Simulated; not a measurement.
# Force difference against the radius of support functions in I-43d (COD entry) Si3N4, size series (28 atoms)

The cell holds 28 atoms: 12 Si and 16 N. Its edges and angles: a = 6.475 Å, b = 6.475 Å, c = 6.475 Å, α = 90.0°, β = 90.0°, γ = 90.0°. It derives from Si3N4 (I-43d, COD entry), repeated 1×1×1. I-43d (COD entry) Si3N4 (cell 6.475, 6.475, 6.475, 90, 90, 90), 1 x 1 x 1 conventional cells; every coordinate displaced by a Gaussian of 0.03 Å.

Calculated with an electronic-structure code: Kohn-Sham DFT, PBE, PAW (set soft_2), localised support functions (medium), with the radius typed; the reference is Kohn-Sham DFT, PBE, PAW (set soft_2), plane waves, cutoff 420 eV, k-mesh 2×2×2, fixed occupations, with an r.m.s. force component of 0.960 eV/Å.

| radius (Å) | r.m.s. force difference (meV/Å) | time |
| --- | --- | --- |
| 3.28 | 0.583 | 39 s |
| 3.52 | ? | ? |
| 3.73 | 0.264 | 49 s |
| 4.06 | 0.236 | 61 s |
| 4.57 | 0.233 | 90 s |

Task: Fit a power law of the radius to the rows given and interpolate to the withheld row.

**Working.**

A power law y = A x^b is a line in u = ln x and v = ln y.

```
u = ln x   v = ln y
 1.18784  -0.539568
 1.31641   -1.33181
 1.40118   -1.44392
 1.51951   -1.45672
```

With n = 4: mean u = 1.35624, mean v = -1.19300, Σ(u − ū)² = 0.058622, Σ(u − ū)(v − v̄) = -0.15884. Slope b = -0.15884 / 0.058622 = -2.7096; intercept a = v̄ − b ū = 2.4819.

At the withheld row u = 1.258, v = a + b u = -0.9281, and y = exp(v).

Prediction at 3.52: 0.3953 meV/Å. The run gave 0.353 meV/Å, so the fit is high by 0.042 meV/Å (12 % of the value).

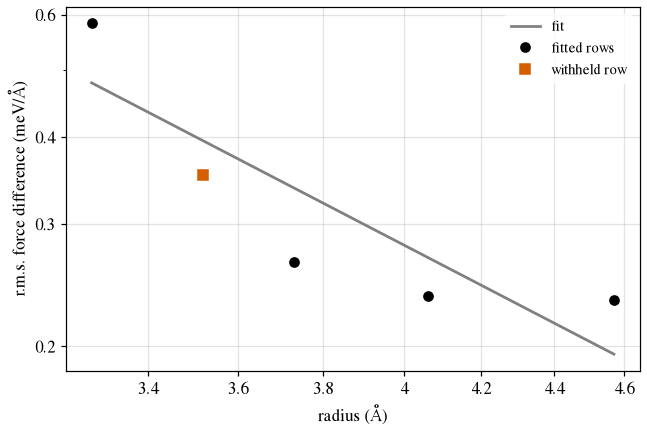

The fit, the rows that it rests on and the withheld row.

The fitted exponent is -2.7. Between neighbouring rows, the withheld one included, the exponents are -7.1, -5.0, -1.3 and -0.11, so one power law doesn't hold over the range: the values level off at a floor. Among the rows given, the largest relative miss of the fit is at 3.73, by 0.074 meV/Å (28 %).

Limits: The difference holds the reference's own basis error, which sets a floor under it.

Wall times in the study that this comes from, which may hold more runs than are used here (Si3N4, 28 atoms, k-mesh 2×2×2, cutoff 420 eV), all on 4 threads of Arm Neoverse V2, shared host:

| run | level | runs | wall time |
| --- | --- | --- | --- |
| SCF and DOS | PBE | 1 | 6.9 s |
| SCF | PBE, medium-accuracy support functions | 5 | 39 to 90 s each |

[Logs are printed without paths, hosts, clocks, repeated set-up lines and the standing remarks that a program may print on its own settings, such as how far it seeks lower states.]

[Hosts, paths, dates, database ids (printed as entryN), source tags and the programs' standing remarks are cut or masked in the printed files.]
